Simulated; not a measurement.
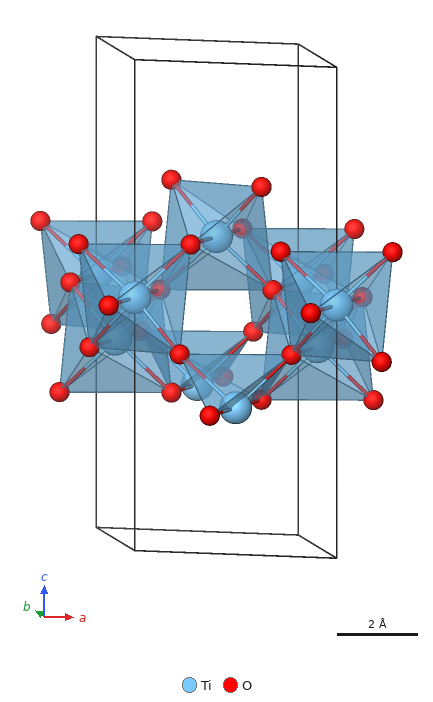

Figure 1. The starting structure (polyhedral view of the cell of the calculation, with the vacuum cut short, seen slightly off an axis; polyhedra are completed across the faces of the cell). An atom can appear more than once, as a periodic image.

## Ti₂O₅: geometry relaxation (part 1 of 3)

- system: Ti₂O₅ (slab, 14 atoms in the cell)
- method: DFT PBE, scalar-relativistic, plane waves, PAW, spin-polarised

The structure derives from an entry of the Crystallography Open Database. The input holds or restrains some coordinates. Forces given for the steps count only the free coordinates. It belongs to a series of runs on one base structure; here: Ti vacancy, atoms relaxed.

Input file:
```yaml
crystal:
  lattice:
    - [5.35279833, 0.0, 0.0]
    - [-2.67639917, 4.757, 0.0]
    - [0.0, 0.0, 25.3527981246]
  atoms:
    - { symbol: Ti, position: [0.5, 0.0, 0.3944337801], spin: 1.0 }
    - { symbol: O, position: [0.2934, 0.5868, 0.3944337801] }
    - { symbol: O, position: [0.7066, 0.4132, 0.3944337801] }
    - { symbol: Ti, position: [0.0, 0.5, 0.4472168854], spin: 1.0 }
    - { symbol: O, position: [0.7934, 0.0868, 0.4472168854] }
    - { symbol: O, position: [0.2066, 0.9132, 0.4472168854] }
    - { symbol: Ti, position: [0.0, 0.0, 0.5], spin: 1.0 }
    - { symbol: O, position: [0.7934, 0.5868, 0.5] }
    - { symbol: O, position: [0.2066, 0.4132, 0.5] }
    - { symbol: Ti, position: [0.5, 0.5, 0.5527831146], spin: 1.0 }
    - { symbol: O, position: [0.2934, 0.0868, 0.5527831146], spin: 0.5 }
    - { symbol: O, position: [0.7066, 0.9132, 0.5527831146], spin: 0.5 }
    - { symbol: O, position: [0.2934, 0.5868, 0.6055662199], spin: 0.5 }
    - { symbol: O, position: [0.7066, 0.4132, 0.6055662199] }
basis:
  ecutwfc: 420.0
  fft_grid_basis: typed
kpoints:
  mp_grid: { grid: [6, 6, 1] }
hamiltonian:
  xc: pbe
  pseudopotentials: { kind: paw }
scf:
  occupations: { method: gaussian, width: 0.05 }
output:
  forces: true
  eigenvalues: true
  populations: true
efield:
  axis: 3
  dipole_correction: true
  ramp_width: 0.04
magnetization:
  spin_polarized: true
relax:
  adjacent_minimum: "off"
  f_tol: 0.04
  max_steps: 40
  constraints: [{ sites: [0, 1, 2, 3, 4, 5] }]
```

Hardware: 4 threads of Arm Neoverse V1, 24 GiB of memory available, shared host.

Launched with:
```bash
dft run input.yaml --threads 4 --pin off --max-ram 8847MiB --backend cpu --events-out ev --progress --plain --runs-dir out
```

What the program printed:
```
Engine: dft, aarch64-unknown-linux-gnu
Pseudopotentials: kind: paw
Pseudopotential: Ti, paw, valence charge 12, recommended cutoff 420 eV (normal), Ti.paw
Pseudopotential: O, paw, valence charge 6, recommended cutoff 420 eV (normal), O.paw
Functional definition: PBE
  parameter kappa = 0.804
  parameter beta = 0.06672455060314922
  exchange = pbe_x(kappa = kappa, mu = beta*pi^2/3)
  correlation = pbe_c(beta = beta)
Crystal: 14 atoms, lattice volume = 645.565 Å³
Basis set: ecut = 420 eV, 12559 PW (Γ), exchange–correlation on 72×80×360 points (8 copies of the dense FFT grid, shifted against one another)
Bands: 71, of which v1, the nominal top of the filled ones, is band 54 counted from 1 (53 counted from 0)
Symmetry: 1 space group operations
k-points: 20 of 36 (time reversal used)
Non-local potential: Ti, projectors of the file, l = 0: 3, l = 1: 2, l = 2: 3, l = 3: 1
Non-local potential: O, projectors of the file, l = 0: 2, l = 1: 2, l = 2: 1
PAW form: soft (Blöchl's): semilocal exchange-correlation on the pseudo side does not see the compensation charge
PAW one-centre angular grid: Ti, 590 points (default); XC on 64 Gauss nodes
PAW one-centre angular grid: O, 110 points (default); XC on 64 Gauss nodes
Initial density: superposition of atomic densities (neutral atoms: chi_scale 0, normalization atom)
Starting moments: Σ|m| = 5.5 μB on 7 of 14 sites
Initial wavefunctions: pseudopotential atomic-orbital guess
Functional: x = pbe(κ = 0.804, μ = 0.2195149727645171), c = pbe(β = 0.06672455060314922)
SCF iter   1: F=—  HF=-15687.699248 eV  |F-HF|=—  |Δ(HF+E_count)|=         —  Δρ=5.85e-2 (↑5.85e-2 ↓4.67e-2)  dr2=6.89e1  dr2_m=2.72e0  M=3.466 μB ∫|m|=3.961 μB  β_m=0.81  ethr=3.10e-3  p=-0.000 e·Å  D=-1.13e-7 V/Å  ΔV_dip=0.00 eV  dr2_dipole=2.08e-1  V_vac-E_F(+/−)=9.93/9.93 eV  ⟨swp⟩=6.0  Hψ=11373  notcnv=0
Mixer restart at iter 1: flushing history
efield: sawtooth ramp at fractional position 0.9800 (placed from the atoms, in the widest stretch of the axis that holds none; the zero of the levels goes with the place), width 0.0400; the density the first Hamiltonian is built on has a dipole p = -0.000 e·Å; the dipole correction subtracts the counter field D = -1.13e-7 V/Å, which shifts the + side's vacuum level by +0.00 eV against the − side's; the planar-averaged density in the ramp window peaks in size at 7.4e-7 e/Å³
preconditioner: auto → LDOS  [metal: Δε(μ)=0.003 eV  Ē_g=11.398 eV  σ=0.050 eV  W_gap=0.04  n_scr=94 (ndim 8)  ℏωp=12.7 eV  f_vac=0.677  D(μ)=10.45/eV (n_scr^D=66)]
spin=Collinear: LDOS preconditioning applied to the charge; magnetization (m = ρ↑ − ρ↓) channel mixes plain (no charge-response kernel on spin).
SCF iter   2: F=—  HF=-15674.162483 eV  |F-HF|=—  |Δ(HF+E_count)|=    1.35e1  Δρ=2.20e-2 (↑2.20e-2 ↓1.91e-2)  dr2=9.26e0  dr2_m=5.70e-1  M=4.000 μB ∫|m|=4.603 μB  β_m=0.33  ethr=3.10e-3  p=-0.449 e·Å  D=-1.26e-1 V/Å  ΔV_dip=3.19 eV  dr2_dipole=1.93e-4  V_vac-E_F(+/−)=9.72/6.53 eV  ⟨swp⟩=4.0  Hψ=7191  notcnv=0  defer=437
density mixer auto → msr1: a metal under ldos (density of states about μ 1.18 of a free-electron gas's, 94 screened modes)
SCF iter   3: F=—  HF=-15673.963375 eV  |F-HF|=—  |Δ(HF+E_count)|=   1.99e-1  Δρ=1.18e-2 (↑1.18e-2 ↓1.14e-2)  dr2=1.52e0  dr2_m=4.06e-1  M=4.000 μB ∫|m|=4.435 μB  β_m=0.39  ethr=3.10e-3  p=-0.513 e·Å  D=-1.44e-1 V/Å  ΔV_dip=3.65 eV  dr2_dipole=4.44e-2  V_vac-E_F(+/−)=9.25/5.61 eV  ⟨swp⟩=3.0  Hψ=4767  notcnv=0  defer=441
SCF iter   4: F=—  HF=-15674.812390 eV  |F-HF|=—  |Δ(HF+E_count)|=   8.49e-1  Δρ=8.90e-3 (↑8.06e-3 ↓8.90e-3)  dr2=5.61e-1  dr2_m=2.63e-1  M=3.838 μB ∫|m|=4.273 μB  β_m=0.51  ethr=1.41e-3  p=-0.485 e·Å  D=-1.36e-1 V/Å  ΔV_dip=3.45 eV  dr2_dipole=5.91e-3  V_vac-E_F(+/−)=8.82/5.37 eV  ⟨swp⟩=2.9  Hψ=4607  notcnv=0  defer=470
SCF iter   5: F=—  HF=-15675.424886 eV  |F-HF|=—  |Δ(HF+E_count)|=   6.12e-1  Δρ=7.85e-3 (↑3.97e-3 ↓7.85e-3)  dr2=2.84e-1  dr2_m=1.81e-1  M=3.927 μB ∫|m|=4.305 μB  β_m=0.76  ethr=5.19e-4  p=-0.483 e·Å  D=-1.36e-1 V/Å  ΔV_dip=3.44 eV  dr2_dipole=6.94e-3  V_vac-E_F(+/−)=8.59/5.15 eV  ⟨swp⟩=2.4  Hψ=4363  notcnv=0  defer=467
SCF iter   6: F=—  HF=-15675.553742 eV  |F-HF|=—  |Δ(HF+E_count)|=         —  Δρ=4.00e-3 (↑2.23e-3 ↓4.00e-3)  dr2=8.90e-2  dr2_m=4.85e-2  M=3.961 μB ∫|m|=4.334 μB  β_m=0.76  ethr=2.63e-4  p=-0.488 e·Å  D=-1.37e-1 V/Å  ΔV_dip=3.46 eV  dr2_dipole=2.80e-3  V_vac-E_F(+/−)=8.55/5.09 eV  ⟨swp⟩=2.0  Hψ=3689  notcnv=0  defer=467
SCF iter   7: F=—  HF=-15675.562542 eV  |F-HF|=—  |Δ(HF+E_count)|=   8.80e-3  Δρ=1.35e-3 (↑1.17e-3 ↓1.35e-3)  dr2=8.71e-3  dr2_m=6.99e-3  M=3.976 μB ∫|m|=4.397 μB  β_m=0.88  ethr=8.24e-5  p=-0.478 e·Å  D=-1.34e-1 V/Å  ΔV_dip=3.40 eV  dr2_dipole=1.71e-4  V_vac-E_F(+/−)=8.48/5.08 eV  ⟨swp⟩=2.0  Hψ=4110  notcnv=0  defer=467
SCF iter   8: F=—  HF=-15675.567730 eV  |F-HF|=—  |Δ(HF+E_count)|=   5.19e-3  Δρ=4.99e-4 (↑4.99e-4 ↓4.85e-4)  dr2=3.78e-3  dr2_m=5.75e-4  M=3.988 μB ∫|m|=4.456 μB  β_m=0.84  ethr=8.06e-6  p=-0.466 e·Å  D=-1.31e-1 V/Å  ΔV_dip=3.31 eV  dr2_dipole=1.93e-6  V_vac-E_F(+/−)=8.40/5.09 eV  ⟨swp⟩=2.0  Hψ=4785  notcnv=0  defer=467
SCF iter   9: F=—  HF=-15675.567670 eV  |F-HF|=—  |Δ(HF+E_count)|=   6.03e-5  Δρ=2.09e-4 (↑1.82e-4 ↓2.09e-4)  dr2=7.50e-4  dr2_m=1.16e-4  M=3.992 μB ∫|m|=4.471 μB  β_m=0.81  ethr=3.50e-6  p=-0.469 e·Å  D=-1.31e-1 V/Å  ΔV_dip=3.33 eV  dr2_dipole=1.95e-5  V_vac-E_F(+/−)=8.40/5.07 eV  ⟨swp⟩=2.0  Hψ=4933  notcnv=0  defer=467
SCF iter  10: F=—  HF=-15675.567652 eV  |F-HF|=—  |Δ(HF+E_count)|=   1.78e-5  Δρ=1.18e-4 (↑8.81e-5 ↓1.18e-4)  dr2=1.87e-4  dr2_m=2.79e-5  M=3.993 μB ∫|m|=4.477 μB  β_m=0.73  ethr=6.95e-7  p=-0.467 e·Å  D=-1.31e-1 V/Å  ΔV_dip=3.32 eV  dr2_dipole=2.70e-7  V_vac-E_F(+/−)=8.40/5.08 eV  ⟨swp⟩=2.0  Hψ=5065  notcnv=0  defer=467
SCF iter  11: F=—  HF=-15675.567665 eV  |F-HF|=—  |Δ(HF+E_count)|=   1.26e-5  Δρ=5.21e-5 (↑5.21e-5 ↓4.57e-5)  dr2=4.20e-5  dr2_m=5.49e-6  M=3.993 μB ∫|m|=4.481 μB  β_m=0.63  ethr=1.73e-7  p=-0.468 e·Å  D=-1.31e-1 V/Å  ΔV_dip=3.32 eV  dr2_dipole=1.12e-6  V_vac-E_F(+/−)=8.40/5.08 eV  ⟨swp⟩=2.0  Hψ=4921  notcnv=0  defer=467
SCF iter  12: F=—  HF=-15675.567664 eV  |F-HF|=—  |Δ(HF+E_count)|=   7.08e-7  Δρ=1.90e-5 (↑1.46e-5 ↓1.90e-5)  dr2=1.63e-6  dr2_m=1.08e-6  M=3.993 μB ∫|m|=4.482 μB  β_m=0.78  ethr=3.89e-8  p=-0.468 e·Å  D=-1.31e-1 V/Å  ΔV_dip=3.32 eV  dr2_dipole=6.82e-8  V_vac-E_F(+/−)=8.40/5.08 eV  ⟨swp⟩=2.2  Hψ=4612  notcnv=0  defer=467
SCF iter  13: F=-15675.567671 eV  HF=-15675.567672 eV  |F-HF|=4.81e-7  |Δ(HF+E_count)|=   7.97e-6  Δρ=1.07e-5 (↑6.58e-6 ↓1.07e-5)  dr2=1.84e-6  dr2_m=1.65e-7  M=3.993 μB ∫|m|=4.482 μB  ethr=1.51e-9  p=-0.468 e·Å  D=-1.31e-1 V/Å  ΔV_dip=3.32 eV  dr2_dipole=9.10e-8  V_vac-E_F(+/−)=8.40/5.08 eV  ⟨swp⟩=12.3  Hψ=15165  notcnv=0
SCF 1 converged in 13 iterations: F = -15675.567671 eV  dr2 = 1.84e-6
  greatest PAW one-centre occupation: 0.999 electrons in one spin orbital (limit 2), on the Ti atom at site 9 (counted from 0), in its partial waves of l = 0
relax step   1: F+E_penalty+E_count = -15675.56767139 eV  Δ(F+E_penalty+E_count) = +0.000e0 eV  max|allowed force component| = 1.942e0 eV/Å  Δτ_max = 0.0000 Å  (13 SCF iters, dr2 threshold 4.00e-5 eV, accepted)
Initial density: handed on by an earlier stage of this run
Starting moments: Σ|m| = 5.5 μB on 7 of 14 sites; this step starts from the density that it was given
Initial wavefunctions: those handed on with the density
iter 1 solved again at ethr=1.52e-4 eV; its pass at ethr=3.10e-3 eV (dr2=1.64e-1 eV) is discarded
SCF iter   1: F=—  HF=-15675.511118 eV  |F-HF|=—  |Δ(HF+E_count)|=         —  Δρ=8.75e-3 (↑6.10e-3 ↓8.75e-3)  dr2=1.64e-1  dr2_m=2.29e-1  M=3.990 μB ∫|m|=4.500 μB  β_m=1.00  ethr=1.52e-4  p=-0.468 e·Å  D=-1.31e-1 V/Å  ΔV_dip=3.32 eV  dr2_dipole=1.34e-3  V_vac-E_F(+/−)=8.41/5.09 eV  ⟨swp⟩=1.0  Hψ=8151  notcnv=0  defer=470
efield: sawtooth ramp at fractional position 0.9800 (handed on by an earlier solve), width 0.0400; the density the first Hamiltonian is built on has a dipole p = -0.468 e·Å; the dipole correction subtracts the counter field D = -1.31e-1 V/Å, which shifts the + side's vacuum level by +3.32 eV against the − side's; the planar-averaged density in the ramp window peaks in size at 1.5e-6 e/Å³
preconditioner: auto → LDOS  [metal: Δε(μ)=0.028 eV  Ē_g=9.244 eV  σ=0.050 eV  W_gap=0.31  n_scr=94 (ndim 8)  ℏωp=12.7 eV  f_vac=0.699  D(μ)=4.12/eV (n_scr^D=8)]
spin=Collinear: LDOS preconditioning applied to the charge; magnetization (m = ρ↑ − ρ↓) channel mixes plain (no charge-response kernel on spin).
SCF iter   2: F=—  HF=-15675.738134 eV  |F-HF|=—  |Δ(HF+E_count)|=   2.27e-1  Δρ=2.97e-3 (↑2.62e-3 ↓2.97e-3)  dr2=5.04e-2  dr2_m=6.07e-3  M=3.985 μB ∫|m|=4.480 μB  β_m=0.33  ethr=1.52e-4  p=-0.466 e·Å  D=-1.31e-1 V/Å  ΔV_dip=3.31 eV  dr2_dipole=1.09e-4  V_vac-E_F(+/−)=8.42/5.11 eV  ⟨swp⟩=2.5  Hψ=4333  notcnv=0  defer=470
density mixer auto → msr1: a metal under ldos (density of states about μ 1.17 of a free-electron gas's, 94 screened modes)
SCF iter   3: F=—  HF=-15675.740605 eV  |F-HF|=—  |Δ(HF+E_count)|=   2.47e-3  Δρ=1.90e-3 (↑1.90e-3 ↓1.29e-3)  dr2=1.39e-2  dr2_m=3.24e-3  M=3.986 μB ∫|m|=4.476 μB  β_m=0.62  ethr=4.67e-5  p=-0.465 e·Å  D=-1.30e-1 V/Å  ΔV_dip=3.30 eV  dr2_dipole=1.07e-5  V_vac-E_F(+/−)=8.43/5.12 eV  ⟨swp⟩=1.6  Hψ=3485  notcnv=0  defer=470
SCF iter   4: F=—  HF=-15675.745245 eV  |F-HF|=—  |Δ(HF+E_count)|=   4.64e-3  Δρ=3.48e-4 (↑1.73e-4 ↓3.48e-4)  dr2=5.19e-4  dr2_m=2.80e-4  M=3.988 μB ∫|m|=4.477 μB  β_m=0.77  ethr=1.29e-5  p=-0.466 e·Å  D=-1.31e-1 V/Å  ΔV_dip=3.31 eV  dr2_dipole=6.17e-5  V_vac-E_F(+/−)=8.44/5.13 eV  ⟨swp⟩=2.0  Hψ=4217  notcnv=0  defer=470
SCF iter   5: F=—  HF=-15675.745621 eV  |F-HF|=—  |Δ(HF+E_count)|=   3.76e-4  Δρ=1.54e-4 (↑7.29e-5 ↓1.54e-4)  dr2=1.69e-4  dr2_m=6.14e-5  M=3.991 μB ∫|m|=4.481 μB  β_m=0.89  ethr=4.81e-7  p=-0.467 e·Å  D=-1.31e-1 V/Å  ΔV_dip=3.32 eV  dr2_dipole=3.80e-5  V_vac-E_F(+/−)=8.45/5.13 eV  ⟨swp⟩=2.0  Hψ=4196  notcnv=0  defer=470
SCF iter   6: F=—  HF=-15675.745742 eV  |F-HF|=—  |Δ(HF+E_count)|=   1.21e-4  Δρ=8.49e-5 (↑4.80e-5 ↓8.49e-5)  dr2=9.73e-5  dr2_m=9.53e-6  M=3.993 μB ∫|m|=4.485 μB  β_m=0.79  ethr=1.56e-7  p=-0.469 e·Å  D=-1.31e-1 V/Å  ΔV_dip=3.33 eV  dr2_dipole=1.15e-5  V_vac-E_F(+/−)=8.46/5.12 eV  ⟨swp⟩=2.0  Hψ=4367  notcnv=0  defer=470
SCF iter   7: F=-15675.745728 eV  HF=-15675.745745 eV  |F-HF|=1.66e-5  |Δ(HF+E_count)|=   2.41e-6  Δρ=3.14e-5 (↑1.73e-5 ↓3.14e-5)  dr2=2.34e-5  dr2_m=1.52e-6  M=3.994 μB ∫|m|=4.487 μB  ethr=9.01e-8  p=-0.469 e·Å  D=-1.32e-1 V/Å  ΔV_dip=3.33 eV  dr2_dipole=4.69e-6  V_vac-E_F(+/−)=8.46/5.12 eV  ⟨swp⟩=9.3  Hψ=14512  notcnv=0
the starting moments were not kept: 1 of 7 ended reversed and 3 kept their direction, counting a site from 0.1 μB. The largest reversed, site 9 (counted from 0, in the order of the report's site_moments_mub), started with +1.0 μB and closes at -1.2e-1 μB in its sphere.
SCF 2 converged in 7 iterations: F = -15675.745728 eV  dr2 = 2.34e-5
[... from here on the iterations of each SCF are left out, up to the last one ...]
```

Timing: the PBE relaxation behind this (14 atoms in its input) took 7.1 min (wall time) on 4 threads of Arm Neoverse V1. The machine was shared, so the time is rough. The program was a development build.
